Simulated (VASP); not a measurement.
# C on the N site in AlN, part 10 of 18

How easily does C on the N site form in AlN? The host is relaxed first, then a supercell is run with and without the defect. The start is a cell from a database of measured crystal structures.

VASP 6.6.1, plane waves and PAW; the level of theory is named at each step.

So far. Step 11 (Perfect supercell, share of exact exchange, functional …): Energy at zero smearing: -532.85262 eV. Step 12 (Defect, share of exact exchange, functional PBE, share …): Energy at zero smearing: -522.10692 eV.

The database entry behind the starting cell differs from later determinations by our own check (inner coordinate u about 0.002 short), so it need not match the best structure at ambient conditions.

### Step 13. Orbitals for perfect supercell, share of exact exchange

This step: PBE; plane waves and PAW (Al, N) (VASP 6.6.1).

System of this step: AlN. The cell holds 72 atoms: 36 Al and 36 N. Its edges and angles: a = 9.384 Å, b = 9.384 Å, c = 10.036 Å, α = 90.0°, β = 90.0°, γ = 120.0°. It derives from AlN.

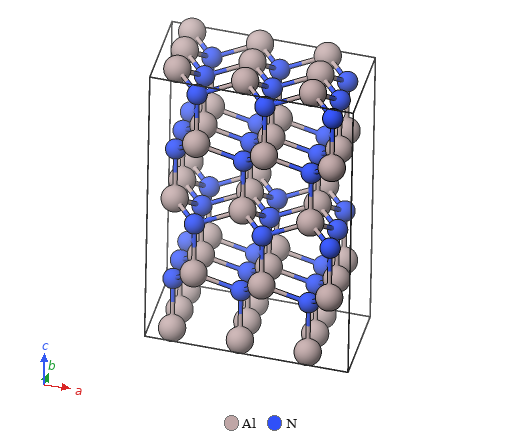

The cell of this step (aluminium light grey, nitrogen blue). Some periodic images of atoms are drawn too.

File INCAR:

```
SYSTEM = AlN
PREC = Accurate
ENCUT = 400
EDIFF = 1E-05
NELM = 100
ISMEAR = 0
SIGMA = 0.05
LREAL = Auto
ALGO = Fast
GGA = PE
NBANDS = 194
LORBIT = 11
LWAVE = .TRUE.
LCHARG = .FALSE.
ISYM = 0
```

File POSCAR:

```
AlN
1.0
    9.3838524717      0.0000000000      0.0000000000
   -4.6919262360      8.1266546259      0.0000000000
    0.0000000000      0.0000000000     10.0357198528
Al N
36 36
Direct
    0.2222222222      0.1111111111      0.2496648256
    0.2222222222      0.1111111111      0.7496648256
    0.2222222222      0.4444444444      0.2496648256
    0.2222222222      0.4444444444      0.7496648256
    0.2222222222      0.7777777778      0.2496648256
    0.2222222222      0.7777777778      0.7496648256
    0.5555555556      0.1111111111      0.2496648256
    0.5555555556      0.1111111111      0.7496648256
    0.5555555556      0.4444444444      0.2496648256
    0.5555555556      0.4444444444      0.7496648256
    0.5555555556      0.7777777778      0.2496648256
    0.5555555556      0.7777777778      0.7496648256
    0.8888888889      0.1111111111      0.2496648256
    0.8888888889      0.1111111111      0.7496648256
    0.8888888889      0.4444444444      0.2496648256
    0.8888888889      0.4444444444      0.7496648256
    0.8888888889      0.7777777778      0.2496648256
    0.8888888889      0.7777777778      0.7496648256
    0.1111111111      0.2222222222      0.4996648256
    0.1111111111      0.2222222222      0.9996648256
    0.1111111111      0.5555555556      0.4996648256
    0.1111111111      0.5555555556      0.9996648256
    0.1111111111      0.8888888889      0.4996648256
    0.1111111111      0.8888888889      0.9996648256
    0.4444444444      0.2222222222      0.4996648256
    0.4444444444      0.2222222222      0.9996648256
    0.4444444444      0.5555555556      0.4996648256
    0.4444444444      0.5555555556      0.9996648256
    0.4444444444      0.8888888889      0.4996648256
    0.4444444444      0.8888888889      0.9996648256
    0.7777777778      0.2222222222      0.4996648256
    0.7777777778      0.2222222222      0.9996648256
    0.7777777778      0.5555555556      0.4996648256
    0.7777777778      0.5555555556      0.9996648256
    0.7777777778      0.8888888889      0.4996648256
    0.7777777778      0.8888888889      0.9996648256
    0.2222222222      0.1111111111      0.4403351744
    0.2222222222      0.1111111111      0.9403351744
    0.2222222222      0.4444444444      0.4403351744
    0.2222222222      0.4444444444      0.9403351744
    0.2222222222      0.7777777778      0.4403351744
    0.2222222222      0.7777777778      0.9403351744
    0.5555555556      0.1111111111      0.4403351744
    0.5555555556      0.1111111111      0.9403351744
    0.5555555556      0.4444444444      0.4403351744
    0.5555555556      0.4444444444      0.9403351744
    0.5555555556      0.7777777778      0.4403351744
    0.5555555556      0.7777777778      0.9403351744
    0.8888888889      0.1111111111      0.4403351744
    0.8888888889      0.1111111111      0.9403351744
    0.8888888889      0.4444444444      0.4403351744
    0.8888888889      0.4444444444      0.9403351744
    0.8888888889      0.7777777778      0.4403351744
    0.8888888889      0.7777777778      0.9403351744
    0.1111111111      0.2222222222      0.1903351744
    0.1111111111      0.2222222222      0.6903351744
    0.1111111111      0.5555555556      0.1903351744
    0.1111111111      0.5555555556      0.6903351744
    0.1111111111      0.8888888889      0.1903351744
    0.1111111111      0.8888888889      0.6903351744
    0.4444444444      0.2222222222      0.1903351744
    0.4444444444      0.2222222222      0.6903351744
    0.4444444444      0.5555555556      0.1903351744
    0.4444444444      0.5555555556      0.6903351744
    0.4444444444      0.8888888889      0.1903351744
    0.4444444444      0.8888888889      0.6903351744
    0.7777777778      0.2222222222      0.1903351744
    0.7777777778      0.2222222222      0.6903351744
    0.7777777778      0.5555555556      0.1903351744
    0.7777777778      0.5555555556      0.6903351744
    0.7777777778      0.8888888889      0.1903351744
    0.7777777778      0.8888888889      0.6903351744
```

File KPOINTS:

```
Automatic mesh
0
Gamma
1 1 1
0 0 0
```

PAW data sets: Al and N (PBE family, release 64).

Command:

```console
$ export OMP_NUM_THREADS=5
$ mpirun -np 1 vasp_gam
```

The program printed:

```text
[... set-up lines as in an earlier step ...]
 entering main loop
       N       E                     dE             d eps       ncg     rms          rms(c)
DAV:   1     0.175657601520E+04    0.17566E+04   -0.13162E+05   388   0.115E+03
DAV:   2    -0.427793798548E+03   -0.21844E+04   -0.20611E+04   494   0.282E+02
DAV:   3    -0.614815999298E+03   -0.18702E+03   -0.18552E+03   448   0.867E+01
DAV:   4    -0.618359252883E+03   -0.35433E+01   -0.35258E+01   472   0.130E+01
DAV:   5    -0.618422171201E+03   -0.62918E-01   -0.62870E-01   448   0.172E+00    0.512E+01
RMM:   6    -0.530818337634E+03    0.87604E+02   -0.33230E+02   434   0.303E+01    0.178E+01
RMM:   7    -0.532933914001E+03   -0.21156E+01   -0.39028E+01   463   0.123E+01    0.128E+01
RMM:   8    -0.532831087217E+03    0.10283E+00   -0.26946E+00   434   0.410E+00    0.163E+00
RMM:   9    -0.532803559517E+03    0.27528E-01   -0.43845E-01   474   0.133E+00    0.128E+00
RMM:  10    -0.532810301182E+03   -0.67417E-02   -0.56313E-02   485   0.523E-01    0.140E+00
RMM:  11    -0.532814457046E+03   -0.41559E-02   -0.15338E-01   480   0.631E-01    0.137E+00
RMM:  12    -0.532822884084E+03   -0.84270E-02   -0.23386E-02   428   0.320E-01    0.124E+00
RMM:  13    -0.532833387779E+03   -0.10504E-01   -0.22592E-02   481   0.253E-01    0.112E+00
RMM:  14    -0.532825657959E+03    0.77298E-02   -0.39588E-03   442   0.130E-01    0.926E-01
RMM:  15    -0.532818573983E+03    0.70840E-02   -0.13240E-02   450   0.197E-01    0.592E-01
RMM:  16    -0.532818033580E+03    0.54040E-03   -0.15126E-03   475   0.851E-02    0.519E-01
RMM:  17    -0.532816515423E+03    0.15182E-02   -0.34706E-03   505   0.969E-02    0.324E-01
RMM:  18    -0.532816282454E+03    0.23297E-03   -0.64803E-04   474   0.477E-02    0.255E-01
RMM:  19    -0.532816274629E+03    0.78257E-05   -0.65346E-05   399   0.167E-02
   1 F= -.53281627E+03 E0= -.53281627E+03  d E =-.402108E-17
 writing wavefunctions
```

The job ended after 36 s (1 × NVIDIA H100 80GB HBM3, 81559 MiB with 1 MPI rank of AMD EPYC 7R13 (Zen 3), card shared with another run, shared host; peak memory 2 GiB).

OUTCAR, selected parts (step 13):

```text
   NELECT =     288.0000    total number of electrons

 E-fermi :   6.3395

 k-point     1 :       0.0000    0.0000    0.0000
  band No.  band energies     occupation
    ...
    140       5.5149      2.00000
    141       5.5149      2.00000
    142       5.8440      2.00000
    143       5.8440      2.00000
    144       6.0374      2.00000
    145      10.0697      0.00000
    146      11.0308      0.00000
    147      11.0309      0.00000
    148      11.8516      0.00000
    149      11.8516      0.00000
    ...

  Total      -13.7231893    -13.7250394    -23.1352186      0.0000920      0.0000303     -0.0000530
  in kB      -28.7292396    -28.7331129    -48.4331467      0.0001927      0.0000634     -0.0001110
  external PRESSURE =     -35.2984997 kB  Pullay stress =       0.0000000 kB

 POSITION                                       TOTAL-FORCE (eV/Angst)
 -----------------------------------------------------------------------------------
      1.56398      0.90296      2.50557         0.001132      0.000717     -0.070691
      1.56398      0.90296      7.52343         0.001227      0.000616     -0.070650
     -0.00000      3.61185      2.50557        -0.000091      0.001234     -0.070976
     -0.00000      3.61185      7.52343        -0.000157      0.001253     -0.070792
     -1.56398      6.32073      2.50557         0.001109     -0.000754     -0.070874
     -1.56398      6.32073      7.52343         0.000951     -0.000690     -0.070869
      4.69193      0.90296      2.50557         0.000106     -0.000305     -0.070350
      4.69193      0.90296      7.52343         0.000060     -0.000290     -0.070208
      3.12795      3.61185      2.50557        -0.000229      0.000170     -0.070305
      3.12795      3.61185      7.52343        -0.000113      0.000151     -0.070294
      1.56398      6.32073      2.50557        -0.001132     -0.000571     -0.070838
      1.56398      6.32073      7.52343        -0.000962     -0.000466     -0.070768
      7.81988      0.90296      2.50557        -0.001223      0.000772     -0.070589
      7.81988      0.90296      7.52343        -0.001267      0.000577     -0.070516
      6.25590      3.61185      2.50557         0.000333      0.000168     -0.070197
      6.25590      3.61185      7.52343         0.000217      0.000205     -0.070206
      4.69193      6.32073      2.50557         0.000022     -0.001461     -0.070511
      4.69193      6.32073      7.52343        -0.000051     -0.001379     -0.070637
     -0.00000      1.80592      5.01450        -0.000021      0.001850     -0.072441
     -0.00000      1.80592     10.03236        -0.000178      0.001904     -0.072410
     -1.56398      4.51481      5.01450        -0.000173      0.000067     -0.072199
     -1.56398      4.51481     10.03236        -0.000027     -0.000074     -0.072132
     -3.12795      7.22369      5.01450         0.001687     -0.001020     -0.072432
     -3.12795      7.22369     10.03236         0.001630     -0.001009     -0.072366
[...]
-----------------------------------------------------------------------------------
    total drift:                                0.000027     -0.000082      0.013491

  FREE ENERGIE OF THE ION-ELECTRON SYSTEM (eV)
  ---------------------------------------------------
  free  energy   TOTEN  =      -532.8162746288 eV

  energy  without entropy=     -532.8162746288  energy(sigma->0) =     -532.81627463

[... 5 parts as in an earlier step ...]

[... 4 further parts left out ...]
```

This step gave:

* electronic cycles: 19
* free energy (TOTEN): -532.8163 eV
* Fermi energy: 6.340 eV
* gap on the k-mesh: 4.032 eV
* least direct gap on the k-mesh: 4.032 eV

Force (size) by element, in eV/Å:

| element | atoms | mean | spread (r.m.s.) | least | largest |
| --- | --- | --- | --- | --- | --- |
| Al | 36 | 0.0714 | 0.0009 | 0.0702 | 0.0726 |
| N | 36 | 0.0714 | 0.0004 | 0.0707 | 0.0720 |

The atoms with the largest values:

| atom | x, y, z (Å) | force (eV/Å) |
| --- | --- | --- |
| Al36 | 3.13, 7.22, 10.03 | -0.0017, -0.0008, -0.0725 |
| Al35 | 3.13, 7.22, 5.01 | -0.0016, -0.0009, -0.0725 |
| Al19 | 0.00, 1.81, 5.01 | 0.0000, 0.0019, -0.0724 |
| Al23 | -3.13, 7.22, 5.01 | 0.0017, -0.0010, -0.0724 |
| Al20 | 0.00, 1.81, 10.03 | -0.0002, 0.0019, -0.0724 |
| Al24 | -3.13, 7.22, 10.03 | 0.0016, -0.0010, -0.0724 |
| Al29 | 0.00, 7.22, 5.01 | -0.0001, -0.0001, -0.0723 |
| Al31 | 6.26, 1.81, 5.01 | -0.0006, 0.0005, -0.0723 |

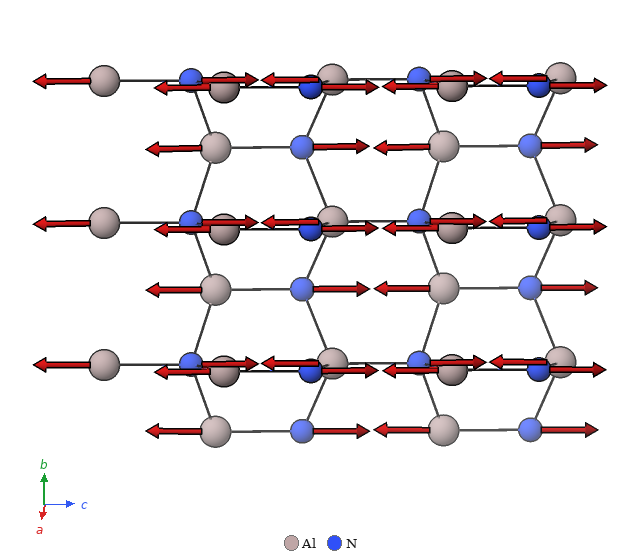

Force as arrows, the longest 0.0726 eV/Å. Drawn is a slice 4 Å thick, seen along the normal of the bc plane.

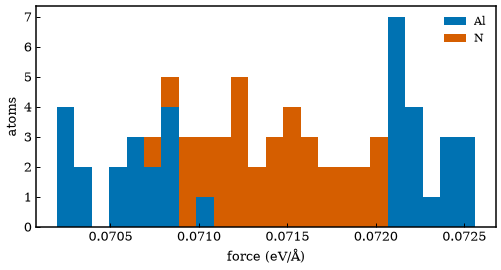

Force as a stacked histogram.

Energy at zero smearing: -532.81627 eV.

### Step 14. Perfect supercell, share of exact exchange, functional HSE06, share of exact exchange 0.1

This step: HSE06; plane waves and PAW (Al, N) (VASP 6.6.1).

File INCAR:

```
SYSTEM = AlN
PREC = Normal
ENCUT = 400
EDIFF = 1E-04
NELM = 100
ISMEAR = 0
SIGMA = 0.05
LREAL = Auto
ALGO = All
LHFCALC = .TRUE.
AEXX = 0.1
GGA = PE
HFSCREEN = 0.2
LASPH = .TRUE.
NBANDS = 194
PRECFOCK = Fast
LORBIT = 11
LWAVE = .FALSE.
LCHARG = .FALSE.
ISYM = 0
```

POSCAR is that of step 13.

KPOINTS is that of step 13.

The run starts from files that an earlier step left in the folder.

The program printed:

```text
[banner, memory and clock lines left out]
running    1 mpi-ranks, on    1 nodes
 distrk:  each k-point on    1 cores,    1 groups
 distr:  one band on    1 cores,    1 groups
 Offloading initialized ...    1 GPUs detected
 POSCAR found type information on POSCAR AlN
 POSCAR found :  2 types and      72 ions
 LDA part: xc-table for (Slater+PW92), standard interpolation
 found WAVECAR, reading the header
 POSCAR, INCAR and KPOINTS ok, starting setup
 FFT: planning ... GRIDC
 FFT: planning ... GRID_SOFT
 FFT: planning ... GRID
 reading WAVECAR
 the WAVECAR file was read successfully
 initial charge from wavefunction
 entering main loop
       N       E                     dE             d eps       ncg     rms           ort
SDA:   1    -0.569453502454E+03   -0.56945E+03    0.00000E+00   194   0.450E+00   0.000E+00
 gam= 0.000 g(H,U,f)=  0.406E+00 0.439E-01 0.232E-15 ort(H,U,f) = 0.000E+00 0.000E+00 0.000E+00
 gam= 0.000 trial= 0.400  step=  1.1179 mean=  0.4000
CGA:   2    -0.569706413545E+03   -0.25291E+00   -0.25168E+00   194   0.817E-01   0.375E-02
 gam= 0.181 g(H,U,f)=  0.722E-01 0.951E-02-0.359E-25 ort(H,U,f) =-0.155E-01 0.193E-01-0.814E-25
 gam= 0.181 trial= 0.472  step=  1.2634 mean=  0.4718
CGA:   3    -0.569758364169E+03   -0.51951E-01   -0.52032E-01   194   0.289E-01  -0.126E-03
 gam= 0.354 g(H,U,f)=  0.287E-01 0.283E-03 0.260E-18 ort(H,U,f) = 0.111E-02-0.123E-02-0.686E-17
 gam= 0.354 trial= 0.551  step=  0.7681 mean=  0.5510
CGA:   4    -0.569769437182E+03   -0.11073E-01   -0.11101E-01   194   0.461E-02  -0.257E-03
 gam= 0.159 g(H,U,f)=  0.456E-02 0.438E-04 0.257E-19 ort(H,U,f) =-0.268E-04-0.230E-03-0.927E-19
 gam= 0.159 trial= 0.573  step=  0.7730 mean=  0.5727
CGA:   5    -0.569771201829E+03   -0.17646E-02   -0.17647E-02   194   0.111E-02  -0.331E-06
 gam= 0.242 g(H,U,f)=  0.898E-03 0.216E-03 0.480E-19 ort(H,U,f) =-0.906E-05 0.873E-05 0.168E-19
 gam= 0.242 trial= 0.593  step=  0.8687 mean=  0.5927
CGA:   6    -0.569771683641E+03   -0.48181E-03   -0.48364E-03   194   0.224E-03  -0.132E-04
 gam= 0.201 g(H,U,f)=  0.204E-03 0.199E-04 0.273E-19 ort(H,U,f) =-0.727E-04 0.595E-04 0.786E-19
 gam= 0.201 trial= 0.620  step=  0.9670 mean=  0.6203
CGA:   7    -0.569771788807E+03   -0.10517E-03   -0.10689E-03   194   0.581E-04  -0.996E-05
 gam= 0.260 g(H,U,f)=  0.543E-04 0.383E-05 0.591E-20 ort(H,U,f) =-0.199E-04 0.991E-05 0.319E-19
 gam= 0.260 trial= 0.655  step=  0.7846 mean=  0.6550
CGA:   8    -0.569771810555E+03   -0.21748E-04   -0.21791E-04   194   0.124E-04  -0.653E-06
 gam= 0.213 g(H,U,f)=  0.117E-04 0.691E-06 0.607E-24 ort(H,U,f) =-0.163E-06-0.491E-06-0.174E-21
 gam= 0.213 trial= 0.668  step=  0.6000 mean=  0.6679
 final diagonalization occupied
   1 F= -.56977181E+03 E0= -.56977181E+03  d E =-.309187E-17
```

Elapsed: 5.3 min, on 1 × NVIDIA H100 80GB HBM3, 81559 MiB with 1 MPI rank; peak memory 1.4 GiB.

Parts of OUTCAR (step 14):

```text
   NELECT =     288.0000    total number of electrons

  exchange ACFDT corr.  =         0.00000000  see jH, gK, PRB 81, 115126

 E-fermi :   5.9753

 k-point     1 :       0.0000    0.0000    0.0000
  band No.  band energies     occupation
    ...
    140       5.1061      2.00000
    141       5.1063      2.00000
    142       5.4500      2.00000
    143       5.4504      2.00000
    144       5.6716      2.00000
    145      10.2565      0.00000
    146      11.1892      0.00000
    147      11.1892      0.00000
    148      12.0447      0.00000
    149      12.0447      0.00000
    ...

 POSITION                                       TOTAL-FORCE (eV/Angst)
 -----------------------------------------------------------------------------------
      1.56398      0.90296      2.50557        -0.000099      0.000081     -0.071308
      1.56398      0.90296      7.52343         0.000289      0.000036     -0.071344
     -0.00000      3.61185      2.50557         0.000050     -0.000328     -0.071137
     -0.00000      3.61185      7.52343        -0.000072     -0.000042     -0.071292
     -1.56398      6.32073      2.50557        -0.000026      0.000100     -0.071124
     -1.56398      6.32073      7.52343        -0.000061     -0.000004     -0.071251
      4.69193      0.90296      2.50557         0.000050      0.000089     -0.071143
      4.69193      0.90296      7.52343        -0.000288      0.000108     -0.071293
      3.12795      3.61185      2.50557         0.000042     -0.000138     -0.071102
      3.12795      3.61185      7.52343         0.000119     -0.000334     -0.071306
      1.56398      6.32073      2.50557         0.000261      0.000158     -0.071125
      1.56398      6.32073      7.52343         0.000022      0.000034     -0.071057
      7.81988      0.90296      2.50557         0.000149     -0.000093     -0.071234
      7.81988      0.90296      7.52343         0.000100     -0.000003     -0.071081
      6.25590      3.61185      2.50557         0.000006     -0.000189     -0.070977
      6.25590      3.61185      7.52343         0.000048      0.000080     -0.071212
      4.69193      6.32073      2.50557        -0.000137      0.000187     -0.071315
      4.69193      6.32073      7.52343         0.000135     -0.000004     -0.071250
     -0.00000      1.80592      5.01450        -0.000131      0.000056     -0.074010
     -0.00000      1.80592     10.03236        -0.000169     -0.000121     -0.073883
     -1.56398      4.51481      5.01450        -0.000179     -0.000089     -0.073824
     -1.56398      4.51481     10.03236        -0.000140     -0.000046     -0.074182
     -3.12795      7.22369      5.01450         0.000087      0.000059     -0.073780
     -3.12795      7.22369     10.03236        -0.000027      0.000117     -0.074040
[...]
-----------------------------------------------------------------------------------
    total drift:                                0.000292     -0.000234      0.136165

  FREE ENERGIE OF THE ION-ELECTRON SYSTEM (eV)
  ---------------------------------------------------
  free  energy   TOTEN  =      -569.7718105547 eV

  energy  without entropy=     -569.7718105547  energy(sigma->0) =     -569.77181055

[... 6 parts as in an earlier step ...]

[... 3 further parts left out ...]
```

The k-mesh is coarse for exact exchange; levels may shift by about 0.1 eV on a finer one. The PAW data sets were made with PBE, which is usual practice but a small mismatch for other functionals.

Numbers from this step:

```yaml
electronic_cycles: 8
free_energy_toten: -569.7718 eV
fermi_energy: 5.975 eV
gap_on_the_k_mesh: 4.585 eV
least_direct_gap_on_the_k_mesh: 4.585 eV
```

Force (size) by element, in eV/Å:

| element | atoms | mean | spread (r.m.s.) | least | largest |
| --- | --- | --- | --- | --- | --- |
| Al | 36 | 0.0726 | 0.0014 | 0.0710 | 0.0742 |
| N | 36 | 0.0726 | 0.0004 | 0.0721 | 0.0734 |

The atoms with the largest values:

| atom | x, y, z (Å) | force (eV/Å) |
| --- | --- | --- |
| Al22 | -1.56, 4.51, 10.03 | -0.0001, 0.0000, -0.0742 |
| Al30 | 0.00, 7.22, 10.03 | 0.0001, 0.0000, -0.0741 |
| Al31 | 6.26, 1.81, 5.01 | 0.0000, 0.0002, -0.0741 |
| Al34 | 4.69, 4.51, 10.03 | 0.0000, -0.0001, -0.0741 |
| Al35 | 3.13, 7.22, 5.01 | -0.0002, 0.0001, -0.0741 |
| Al28 | 1.56, 4.51, 10.03 | 0.0000, 0.0001, -0.0741 |
| Al32 | 6.26, 1.81, 10.03 | 0.0001, 0.0000, -0.0740 |
| Al24 | -3.13, 7.22, 10.03 | 0.0000, 0.0001, -0.0740 |

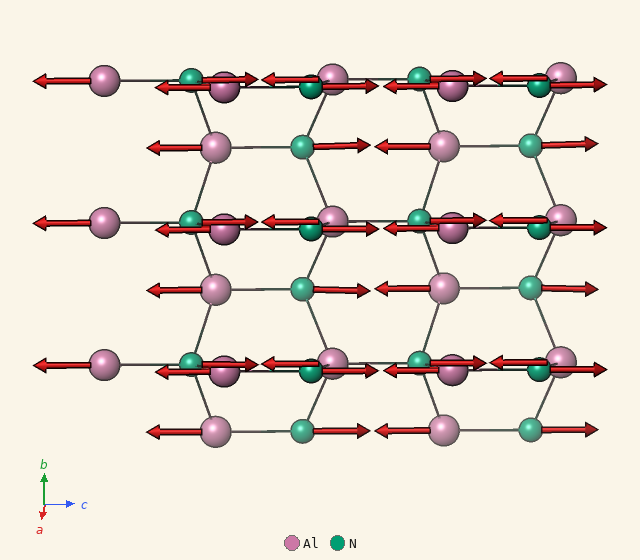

Force as arrows, the longest 0.0742 eV/Å. Drawn is a slice 4 Å thick, seen along the normal of the bc plane.

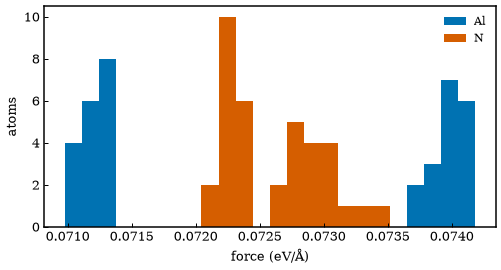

Force as a stacked histogram.

Energy at zero smearing: -569.77181 eV.

(Continued in part 11 of 18.)

[Lines on the potential files, build, host, timing and source positions are cut from VASP's logs without a mark.]

[Logs are printed without paths, hosts, clocks, repeated set-up lines and the standing remarks that a program may print on its own settings, such as how far it seeks lower states.]

[Hosts, paths, dates, database ids (printed as entryN), source tags and the programs' standing remarks are cut or masked in the printed files.]

[Runs that stopped without an error message from VASP are left out.]

[In band tables of VASP the shares of atoms and orbitals are scaled to a sum of 1 inside the atoms' spheres.]
